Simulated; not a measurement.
# Sc₃TiAl₃: single-point calculation

The run: single-point calculation of Sc₃TiAl₃ (slab, 7 atoms in the cell). Method and program: DFT, PBE, plane waves, PAW, spin-polarised.

The structure derives from a Materials Project entry. Some settings of this run were made unusual or wrong on purpose. Figures and captions count atoms from 1; the log counts them from 0 in places.

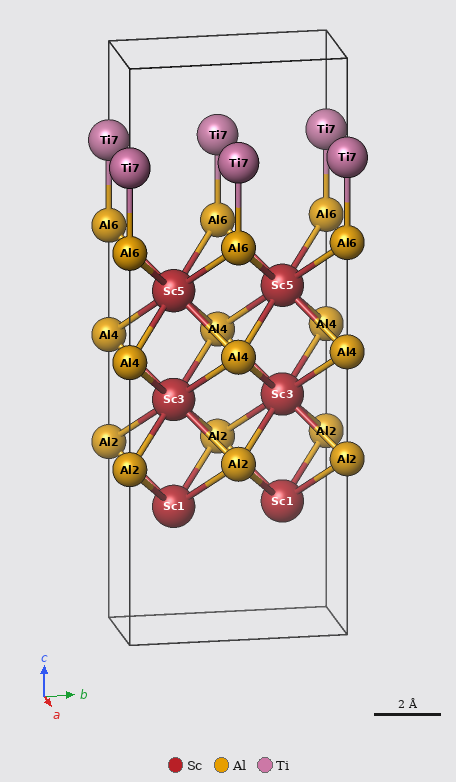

Figure 1. The structure as given in the input (ball-and-stick view of the 1 × 2 repeat of the cell, with the vacuum cut short, seen slightly off an axis; atoms are numbered from 1 in the order of the input). Near neighbours in the crystal (not all of them lie inside the picture): Sc has 4 Al at 2.93 Å; Al has 8 Sc at 2.93 to 2.96 Å; Sc has 8 Al at 2.93 to 2.96 Å; Al has 4 Sc at 2.94 Å and 1 Ti at 2.69 Å; Ti has 1 Al at 2.69 Å.

## What the run reported

- outcome: converged
- electrons treated: 54
- free energy: −10353.1884 eV
- Fermi energy: 2.399 eV
- gap on the k-point mesh: none (metallic)
- net moment of the cell: 2.07 μB
- integrated absolute moment: 2.36 μB
- largest force (length of the vector): 0.996 eV/Å
- hardware: 1 thread of Arm Neoverse V1, 112 GiB of memory available, shared host
- wall time: 24 s
- peak memory: 0.37 GiB

## What went wrong

This input holds a deliberate fault: a cutoff far too low (`basis.ecutwfc`). The plane-wave basis is far from complete, so energies, forces and above all the stress are wrong. The run converged all the same; its numbers are those of the faulty input and shouldn't be used. Warnings of the run: the cutoff is below the recommended one; the density in the vacuum is higher than it should be, so vacuum levels may be off.

## The input
```yaml
crystal:
  lattice:
    - [3.3790994137, 0.0, 0.0]
    - [0.0, 3.3790994137, 0.0]
    - [0.0, 0.0, 27.4477485343]
  atoms:
    - { symbol: Sc, position: [0.5, 0.5, 0.3096793163] }
    - { symbol: Al, position: [0.0, 0.0, 0.3712344455] }
    - { symbol: Sc, position: [0.5, 0.5, 0.4327895747] }
    - { symbol: Al, position: [0.0, 0.0, 0.4944598861] }
    - { symbol: Sc, position: [0.5, 0.5, 0.5580158086] }
    - { symbol: Al, position: [0.0, 0.0, 0.6203408561] }
    - { symbol: Ti, position: [0.0, 0.0, 0.7183928588], spin: 2.0 }
basis:
  ecutwfc: "120 eV"
kpoints:
  mp_grid: { grid: [9, 9, 1] }
hamiltonian:
  xc: pbe
scf:
  occupations: { method: gaussian, width: 0.1 }
  max_iter: 80
output:
  forces: true
  eigenvalues: true
magnetization:
  spin_polarized: true
efield:
  axis: 3
  dipole_correction: true
  ramp_width: 0.04
```

Launch command:
```bash
dft run input.yaml --threads 1 --pin off --max-ram 2560MiB --backend cpu --events-out ev --progress --plain --runs-dir out
```

## Output
```
Warning: basis.ecutwfc = 120 eV is below the records' recommended 420 eV, and the density's cutoff is lower with it unless basis.ecutrho_ratio is high enough to keep the records' density cutoff: compare with a run at a higher cutoff
Engine: dft, aarch64-unknown-linux-gnu
Pseudopotentials: kind: paw
Pseudopotential: Sc, paw, valence charge 11, recommended cutoff 420 eV (normal), Sc.paw
Pseudopotential: Al, paw, valence charge 3, recommended cutoff 420 eV (normal), Al.paw
Pseudopotential: Ti, paw, valence charge 12, recommended cutoff 420 eV (normal), Ti.paw
Functional definition: PBE
  parameter kappa = 0.804
  parameter beta = 0.06672455060314922
  exchange = pbe_x(kappa = kappa, mu = beta*pi^2/3)
  correlation = pbe_c(beta = beta)
Crystal: 7 atoms, lattice volume = 313.407 Å³
Basis set: ecut = 120 eV, 909 PW (Γ), exchange–correlation on 30×30×200 points (8 copies of the dense FFT grid, shifted against one another)
Bands: 35, of which v1, the nominal top of the filled ones, is band 27 counted from 1 (26 counted from 0)
Symmetry: 8 space group operations
k-points: 15 of 81
Non-local potential: Sc, projectors of the file, l = 0: 3, l = 1: 2, l = 2: 3, l = 3: 1
Non-local potential: Al, projectors of the file, l = 0: 2, l = 1: 2, l = 2: 1
Non-local potential: Ti, projectors of the file, l = 0: 3, l = 1: 2, l = 2: 3, l = 3: 1
PAW form: soft (Blöchl's): semilocal exchange-correlation on the pseudo side does not see the compensation charge
PAW one-centre angular grid: Sc, 590 points (default); XC on 64 Gauss nodes
PAW one-centre angular grid: Al, 110 points (default); XC on 64 Gauss nodes
PAW one-centre angular grid: Ti, 590 points (default); XC on 64 Gauss nodes
Initial density: superposition of atomic densities (neutral atoms: chi_scale 0, normalization atom)
Starting moments: Σ|m| = 2 μB on 1 of 7 sites
Initial wavefunctions: pseudopotential atomic-orbital guess
Functional: x = pbe(κ = 0.804, μ = 0.2195149727645171), c = pbe(β = 0.06672455060314922)
SCF iter   1: F=—  HF=-10394.217690 eV  |F-HF|=—  |Δ(HF+E_count)|=         —  Δρ=1.00e-1 (↑1.00e-1 ↓7.22e-2)  dr2=1.94e2  dr2_m=1.79e0  M=0.521 μB ∫|m|=0.526 μB  β_m=0.40  ethr=3.10e-3  p=-0.000 e·Å  D=-1.32e-5 V/Å  ΔV_dip=0.00 eV  dr2_dipole=2.81e1  V_vac-E_F(+/−)=4.98/4.98 eV  ⟨swp⟩=9.2  Hψ=5319  notcnv=0
Mixer restart at iter 1: flushing history
efield: sawtooth ramp at fractional position 0.9940 (placed from the atoms, in the widest stretch of the axis that holds none; the zero of the levels goes with the place), width 0.0400; the density the first Hamiltonian is built on has a dipole p = -0.000 e·Å; the dipole correction subtracts the counter field D = -1.32e-5 V/Å, which shifts the + side's vacuum level by +0.00 eV against the − side's; the planar-averaged density in the ramp window peaks in size at 2.9e-5 e/Å³
preconditioner: auto → LDOS  [metal: Δε(μ)=0.020 eV  Ē_g=4.876 eV  σ=0.100 eV  W_gap=0.11  n_scr=44 (ndim 8)  ℏωp=9.8 eV  f_vac=0.423  D(μ)=6.47/eV (n_scr^D=36)]
spin=Collinear: LDOS preconditioning applied to the charge; magnetization (m = ρ↑ − ρ↓) channel mixes plain (no charge-response kernel on spin).
SCF iter   2: F=—  HF=-10367.800073 eV  |F-HF|=—  |Δ(HF+E_count)|=    2.64e1  Δρ=5.91e-2 (↑5.91e-2 ↓4.55e-2)  dr2=4.59e1  dr2_m=4.37e-1  M=0.931 μB ∫|m|=0.968 μB  β_m=0.51  ethr=3.10e-3  p=0.011 e·Å  D=6.50e-3 V/Å  ΔV_dip=-0.18 eV  dr2_dipole=3.30e-1  V_vac-E_F(+/−)=4.58/4.76 eV  ⟨swp⟩=4.0  Hψ=2617  notcnv=0  defer=53
density mixer auto → msr1: a metal under ldos (density of states about μ 1.69 of a free-electron gas's, 44 screened modes)
SCF iter   3: F=—  HF=-10352.666913 eV  |F-HF|=—  |Δ(HF+E_count)|=    1.51e1  Δρ=1.04e-2 (↑1.04e-2 ↓8.32e-3)  dr2=8.31e0  dr2_m=2.46e-2  M=1.167 μB ∫|m|=1.290 μB  β_m=0.57  ethr=3.10e-3  p=-0.035 e·Å  D=-2.05e-2 V/Å  ΔV_dip=0.56 eV  dr2_dipole=5.25e0  V_vac-E_F(+/−)=4.55/4.00 eV  ⟨swp⟩=11.5  Hψ=5957  notcnv=0  defer=50
SCF iter   4: F=—  HF=-10352.821630 eV  |F-HF|=—  |Δ(HF+E_count)|=   1.55e-1  Δρ=6.68e-3 (↑6.68e-3 ↓4.25e-3)  dr2=2.88e0  dr2_m=3.14e-2  M=1.307 μB ∫|m|=1.474 μB  β_m=0.79  ethr=3.10e-3  p=-0.030 e·Å  D=-1.74e-2 V/Å  ΔV_dip=0.48 eV  dr2_dipole=1.73e0  V_vac-E_F(+/−)=4.58/4.11 eV  ⟨swp⟩=3.4  Hψ=1654  notcnv=0  defer=43
SCF iter   5: F=—  HF=-10353.161582 eV  |F-HF|=—  |Δ(HF+E_count)|=   3.40e-1  Δρ=2.43e-3 (↑2.43e-3 ↓2.02e-3)  dr2=7.01e-2  dr2_m=1.14e-2  M=1.612 μB ∫|m|=1.836 μB  β_m=0.89  ethr=3.10e-3  p=-0.028 e·Å  D=-1.60e-2 V/Å  ΔV_dip=0.44 eV  dr2_dipole=2.46e-2  V_vac-E_F(+/−)=4.59/4.16 eV  ⟨swp⟩=5.7  Hψ=2106  notcnv=0  defer=43
SCF iter   6: F=—  HF=-10353.183715 eV  |F-HF|=—  |Δ(HF+E_count)|=   2.21e-2  Δρ=1.70e-3 (↑1.70e-3 ↓1.57e-3)  dr2=2.94e-2  dr2_m=6.55e-3  M=1.850 μB ∫|m|=2.095 μB  β_m=0.95  ethr=1.30e-4  p=-0.034 e·Å  D=-1.95e-2 V/Å  ΔV_dip=0.54 eV  dr2_dipole=2.02e-2  V_vac-E_F(+/−)=4.65/4.12 eV  ⟨swp⟩=4.7  Hψ=2244  notcnv=0  defer=45
SCF iter   7: F=—  HF=-10353.187970 eV  |F-HF|=—  |Δ(HF+E_count)|=   4.25e-3  Δρ=6.92e-4 (↑6.92e-4 ↓6.85e-4)  dr2=1.49e-2  dr2_m=9.40e-4  M=2.022 μB ∫|m|=2.275 μB  β_m=0.97  ethr=5.44e-5  p=-0.042 e·Å  D=-2.41e-2 V/Å  ΔV_dip=0.66 eV  dr2_dipole=2.01e-3  V_vac-E_F(+/−)=4.73/4.08 eV  ⟨swp⟩=2.9  Hψ=1909  notcnv=0  defer=44
SCF iter   8: F=—  HF=-10353.188392 eV  |F-HF|=—  |Δ(HF+E_count)|=   4.23e-4  Δρ=2.03e-4 (↑2.03e-4 ↓1.76e-4)  dr2=8.15e-4  dr2_m=1.19e-5  M=2.066 μB ∫|m|=2.336 μB  β_m=0.87  ethr=2.76e-5  p=-0.044 e·Å  D=-2.55e-2 V/Å  ΔV_dip=0.70 eV  dr2_dipole=2.05e-4  V_vac-E_F(+/−)=4.79/4.10 eV  ⟨swp⟩=2.4  Hψ=1597  notcnv=0  defer=39
SCF iter   9: F=—  HF=-10353.188406 eV  |F-HF|=—  |Δ(HF+E_count)|=   1.41e-5  Δρ=8.17e-5 (↑8.17e-5 ↓4.80e-5)  dr2=7.06e-4  dr2_m=6.02e-6  M=2.069 μB ∫|m|=2.341 μB  β_m=0.87  ethr=1.51e-6  p=-0.045 e·Å  D=-2.60e-2 V/Å  ΔV_dip=0.71 eV  dr2_dipole=5.26e-4  V_vac-E_F(+/−)=4.80/4.09 eV  ⟨swp⟩=2.6  Hψ=1816  notcnv=0  defer=37
SCF iter  10: F=—  HF=-10353.188415 eV  |F-HF|=—  |Δ(HF+E_count)|=   8.45e-6  Δρ=3.43e-5 (↑3.43e-5 ↓2.57e-5)  dr2=7.61e-5  dr2_m=1.54e-6  M=2.070 μB ∫|m|=2.345 μB  β_m=0.86  ethr=1.31e-6  p=-0.046 e·Å  D=-2.64e-2 V/Å  ΔV_dip=0.72 eV  dr2_dipole=4.69e-5  V_vac-E_F(+/−)=4.81/4.09 eV  ⟨swp⟩=1.0  Hψ=1059  notcnv=0  defer=37
SCF iter  11: F=—  HF=-10353.188420 eV  |F-HF|=—  |Δ(HF+E_count)|=   5.55e-6  Δρ=1.84e-5 (↑1.84e-5 ↓1.51e-5)  dr2=5.02e-6  dr2_m=6.08e-7  M=2.070 μB ∫|m|=2.348 μB  β_m=0.81  ethr=1.41e-7  p=-0.046 e·Å  D=-2.65e-2 V/Å  ΔV_dip=0.73 eV  dr2_dipole=1.08e-6  V_vac-E_F(+/−)=4.81/4.09 eV  ⟨swp⟩=2.2  Hψ=1298  notcnv=0  defer=37
SCF iter  12: F=—  HF=-10353.188422 eV  |F-HF|=—  |Δ(HF+E_count)|=   2.09e-6  Δρ=1.23e-5 (↑1.23e-5 ↓1.14e-5)  dr2=1.08e-7  dr2_m=3.88e-7  M=2.070 μB ∫|m|=2.349 μB  β_m=0.90  ethr=9.30e-9  p=-0.046 e·Å  D=-2.65e-2 V/Å  ΔV_dip=0.73 eV  dr2_dipole=6.35e-11  V_vac-E_F(+/−)=4.81/4.09 eV  ⟨swp⟩=2.7  Hψ=1474  notcnv=0  defer=37
SCF iter  13: F=—  HF=-10353.188424 eV  |F-HF|=—  |Δ(HF+E_count)|=   1.54e-6  Δρ=7.46e-6 (↑7.46e-6 ↓7.03e-6)  dr2=5.04e-7  dr2_m=1.38e-7  M=2.070 μB ∫|m|=2.352 μB  β_m=0.90  ethr=2.01e-10  p=-0.046 e·Å  D=-2.66e-2 V/Å  ΔV_dip=0.73 eV  dr2_dipole=3.33e-7  V_vac-E_F(+/−)=4.81/4.09 eV  ⟨swp⟩=4.2  Hψ=2314  notcnv=0  defer=37
SCF iter  14: F=—  HF=-10353.188425 eV  |F-HF|=—  |Δ(HF+E_count)|=   9.05e-7  Δρ=3.32e-6 (↑3.32e-6 ↓3.13e-6)  dr2=4.00e-8  dr2_m=2.79e-8  M=2.068 μB ∫|m|=2.353 μB  β_m=0.95  ethr=2.01e-10  p=-0.046 e·Å  D=-2.66e-2 V/Å  ΔV_dip=0.73 eV  dr2_dipole=1.33e-8  V_vac-E_F(+/−)=4.81/4.09 eV  ⟨swp⟩=4.0  Hψ=2202  notcnv=0  defer=37
SCF iter  15: F=—  HF=-10353.188425 eV  |F-HF|=—  |Δ(HF+E_count)|=   1.35e-7  Δρ=1.73e-6 (↑1.73e-6 ↓1.66e-6)  dr2=6.25e-9  dr2_m=7.71e-9  M=2.068 μB ∫|m|=2.354 μB  β_m=0.98  ethr=7.42e-11  p=-0.046 e·Å  D=-2.66e-2 V/Å  ΔV_dip=0.73 eV  dr2_dipole=1.08e-10  V_vac-E_F(+/−)=4.81/4.09 eV  ⟨swp⟩=3.3  Hψ=1998  notcnv=0  defer=37
iter 16 met the thresholds in force, and the SCF goes on: an eigenvalue changes by 1.48 meV, over its tolerance of 0.50 meV (output.eigenvalues, Limitations)
SCF iter  16: F=-10353.188425 eV  HF=-10353.188425 eV  |F-HF|=2.08e-8  |Δ(HF+E_count)|=   5.43e-8  Δρ=1.07e-6 (↑1.07e-6 ↓8.00e-7)  dr2=1.83e-8  dr2_m=1.98e-9  M=2.067 μB ∫|m|=2.355 μB  β_m=0.98  ethr=1.16e-11  p=-0.046 e·Å  D=-2.66e-2 V/Å  ΔV_dip=0.73 eV  dr2_dipole=8.32e-9  V_vac-E_F(+/−)=4.81/4.09 eV  ⟨swp⟩=15.7  Hψ=6562  notcnv=0
iter 17 met the thresholds in force, and the SCF goes on: an eigenvalue changes by 1.68 meV, over its tolerance of 0.50 meV (output.eigenvalues, Limitations)
SCF iter  17: F=-10353.188425 eV  HF=-10353.188425 eV  |F-HF|=3.14e-8  |Δ(HF+E_count)|=   1.32e-8  Δρ=4.93e-7 (↑4.93e-7 ↓3.31e-7)  dr2=1.99e-8  dr2_m=2.93e-10  M=2.067 μB ∫|m|=2.355 μB  β_m=1.00  ethr=1.16e-11  p=-0.046 e·Å  D=-2.66e-2 V/Å  ΔV_dip=0.73 eV  dr2_dipole=1.24e-8  V_vac-E_F(+/−)=4.81/4.09 eV  ⟨swp⟩=1.6  Hψ=2986  notcnv=0
Mixer restart at iter 17: flushing history
SCF iter  18: F=-10353.188383 eV  HF=-10353.188425 eV  |F-HF|=4.27e-5  |Δ(HF+E_count)|=   3.49e-7  Δρ=5.67e-6 (↑4.72e-6 ↓5.67e-6)  dr2=2.49e-5  dr2_m=4.71e-9  M=2.067 μB ∫|m|=2.355 μB  β_m=1.00  ethr=1.16e-11  p=-0.046 e·Å  D=-2.66e-2 V/Å  ΔV_dip=0.73 eV  dr2_dipole=1.81e-5  V_vac-E_F(+/−)=4.81/4.09 eV  ⟨swp⟩=3.2  Hψ=1925  notcnv=0  κ⁻¹=1.0e0(r=1)
SCF iter  19: F=-10353.188424 eV  HF=-10353.188425 eV  |F-HF|=1.64e-6  |Δ(HF+E_count)|=   3.16e-7  Δρ=1.77e-6 (↑1.77e-6 ↓1.77e-6)  dr2=1.48e-6  dr2_m=1.90e-10  M=2.067 μB ∫|m|=2.355 μB  β_m=1.00  ethr=1.16e-11  p=-0.046 e·Å  D=-2.66e-2 V/Å  ΔV_dip=0.73 eV  dr2_dipole=1.88e-7  V_vac-E_F(+/−)=4.81/4.09 eV  ⟨swp⟩=3.1  Hψ=1789  notcnv=0  κ⁻¹=5.5e-3(r=2)
SCF iter  20: F=-10353.188425 eV  HF=-10353.188425 eV  |F-HF|=1.67e-8  |Δ(HF+E_count)|=   3.25e-8  Δρ=4.08e-7 (↑4.08e-7 ↓2.96e-7)  dr2=9.90e-9  dr2_m=2.03e-10  M=2.067 μB ∫|m|=2.355 μB  β_m=1.00  ethr=1.16e-11  p=-0.046 e·Å  D=-2.66e-2 V/Å  ΔV_dip=0.73 eV  dr2_dipole=7.47e-9  V_vac-E_F(+/−)=4.81/4.09 eV  ⟨swp⟩=3.3  Hψ=1723  notcnv=0  κ⁻¹=2.7e-5(r=3)
SCF iter  21: F=-10353.188425 eV  HF=-10353.188425 eV  |F-HF|=6.92e-8  |Δ(HF+E_count)|=  7.35e-10  Δρ=7.01e-7 (↑7.01e-7 ↓2.23e-7)  dr2=4.59e-8  dr2_m=2.21e-10  M=2.067 μB ∫|m|=2.355 μB  ethr=1.16e-11  p=-0.046 e·Å  D=-2.66e-2 V/Å  ΔV_dip=0.73 eV  dr2_dipole=2.47e-8  V_vac-E_F(+/−)=4.81/4.09 eV  ⟨swp⟩=1.0  Hψ=2437  notcnv=0
WARN: efield: at this solve's end the planar-averaged density reaches 1.83e-4 e/Å³ inside the ramp window [0.9576, 0.0705] (bound 1e-5 e/Å³); the window's nearer edge stands 6.57 Å from this solve's nearest atom along the axis. Its work functions, free energy, forces, stress, dipole, levels and responses can be off, and this figure does not tell by how much. The cell may have no vacuum along `efield.axis`. A short vacuum, a low `basis.ecutwfc` or `basis.ecutrho_ratio` and negative occupations (`scf.occupations.method`) can put density there. See the manual's quickstart, § The vacuum guard
SCF 1 converged in 21 iterations: F = -10353.188425 eV  dr2 = 4.59e-8
  greatest PAW one-centre occupation: 1.423 electrons in one spin orbital (limit 2), on the Sc atom at site 0 (counted from 0), in its partial waves of l = 1
SCF converged after 21 iterations
an eigenvalue changed by more than its tolerance at an iteration that met the thresholds in force, so the SCF went on 2 times, its first undamped step at iteration 17: the last check found none over its tolerance
Magnetization: 2.0671 μB (28.0336 up, 25.9664 down)
Absolute magnetization: 2.3568 μB (∫|ρ↑−ρ↓|, with the PAW one-centre terms)
Spin contamination: 0.2716 ħ² per cell (⟨S²⟩ above its minimum at these occupations)
Per-site moments (μB) at R_I (Å): [(-0.0195076107809606, 1.2071341979500558), (-0.005017974110388446, 1.2071341979500558), (-0.015688519912361764, 1.2071341979500558), (0.002199224373801492, 1.2078875987074567), (0.0021104716921077154, 1.2121879521484806), (0.01145647816226696, 1.1101640192750686), (1.3958547938909527, 1.1101640192750686)]
Free energy (F): -10353.188425 eV
Harris-Foulkes:  -10353.188425 eV  (|F-HF|=6.92e-8)
Internal energy: -10353.150597 eV  (E = F + TS)
E sigma→0 (E₀):  -10353.169511 eV
Entropy (-TS):   -0.037828 eV (-5.404 meV/atom)
Fermi energy:    2.398991 eV
Dipole field:    D = -0.026740 V/Å  (p = -0.046314 e·Å, saw-weighted, corrected)
Work function:   Φ+ = 4.8140 eV (in doubt: plateau slope 5.4e-2 eV/Å)   Φ− = 4.0884 eV (in doubt: plateau slope 4.7e-2 eV/Å)
Levels:          The Fermi level and band energies are counted from a zero that moves with the ramp; work functions are not
Vacuum region:   at the solve's end the planar-averaged density reaches 1.83e-4 e/Å³ inside the ramp window [0.9576, 0.0705] (bound 1e-5 e/Å³)
--- Per-component energies (eV) ---
  E_band       = -1223.165885
  E_kinetic    = 1172.025563
  E_local      = -29383.409572  (includes V_loc(G=0)·N_el)
  E_nonlocal   = 172.692868
  E_hartree    = 13949.131622
  E_xc         = -549.181919
  E_vxc        = -622.709266  (∫ρ·V_xc dr)
  E_paw        = -5232.536556  (= ΣΔE_a)
  E_vpaw       = -459.768678  (= ΣTr[D̂ρ^β])
  E_aug_tail   = 0.000029  (compensation charges beyond the density's cutoff)
  E_efield     = 0.000619  (sawtooth field / dipole correction)
  E_vefield    = -0.273115  (∫n·V_field dr)
  E_ewald      = 9518.126750
  E_smearing   = -0.037828  (= −TS)
  E_closure    = 0.000000  (closes the sum)
  Σ components = -10353.188425   (vs F -10353.188425, Δ=0.00e0)
--- Forces (eV/Å), atoms counted from 1 ---
  atom   1  Sc    -0.00000000    -0.00000000    -0.99568108
  atom   2  Al    -0.00000000    -0.00000000    -0.20486873
  atom   3  Sc    -0.00000000    -0.00000000    -0.16433210
  atom   4  Al     0.00000000     0.00000000     0.16081513
  atom   5  Sc     0.00000000    -0.00000000     0.47406685
  atom   6  Al     0.00000000    -0.00000000     0.26170288
  atom   7  Ti     0.00000000    -0.00000000     0.46850063
  max |Σ_I F_I| component: 2.04e-4 eV/Å
--- Band table (eV; the first three rows and the last of 30) ---
  k-point 0 ↑: bands = ["-69.8708", "-56.9670", "-56.1107", "-56.0074", "-37.6821", "-36.8321", "-36.8321", "-29.5876", "-28.7221", "-28.7166", "-28.7166", "-28.4289", "-28.0944", "-28.0944", "-27.5514", "-27.5514", "-6.2432", "-5.2888", "-4.0979", "-2.2555", "-1.2121", "0.1793", "1.3373", "2.1823", "2.4143", "2.4553", "2.7351", "2.9724", "2.9895", "2.9895", "3.5294", "3.5294", "3.5449", "3.5849", "3.9313"]
  k-point 1 ↑: bands = ["-69.8681", "-56.9637", "-56.1056", "-56.0047", "-37.5321", "-36.9693", "-36.7281", "-29.5555", "-28.8351", "-28.7263", "-28.5912", "-28.2126", "-28.0556", "-27.9826", "-27.8846", "-27.5584", "-6.0528", "-5.1154", "-3.9533", "-2.0600", "-1.0481", "0.3155", "1.5381", "2.1278", "2.3336", "2.4572", "2.5294", "2.7898", "2.9235", "3.2774", "3.3998", "3.5679", "3.6131", "3.7229", "3.8059"]
  k-point 2 ↑: bands = ["-69.8781", "-56.9797", "-56.1207", "-56.0206", "-37.7000", "-37.6366", "-36.6042", "-29.6087", "-29.4607", "-28.8770", "-28.7703", "-28.5915", "-28.5512", "-28.3325", "-27.9099", "-27.2969", "-5.5058", "-4.6197", "-3.5489", "-1.4566", "-0.5739", "0.5750", "1.0882", "1.4702", "1.5687", "1.8539", "2.5006", "2.6273", "3.0172", "3.0902", "3.1556", "3.4148", "3.4365", "3.7607", "3.7819"]
  k-point 14 ↓: bands = ["-69.0578", "-57.0241", "-56.1684", "-56.0430", "-37.0760", "-37.0681", "-36.2534", "-30.2847", "-30.0365", "-29.7857", "-29.3325", "-29.2796", "-28.9955", "-28.7071", "-28.6061", "-27.8011", "-2.3209", "-1.5767", "-0.6582", "-0.1288", "0.0903", "0.2762", "0.7041", "0.7125", "1.4259", "1.7644", "1.9674", "2.0983", "2.7653", "3.4975", "3.7014", "3.7219", "3.8135", "3.9075", "4.2489"]
```
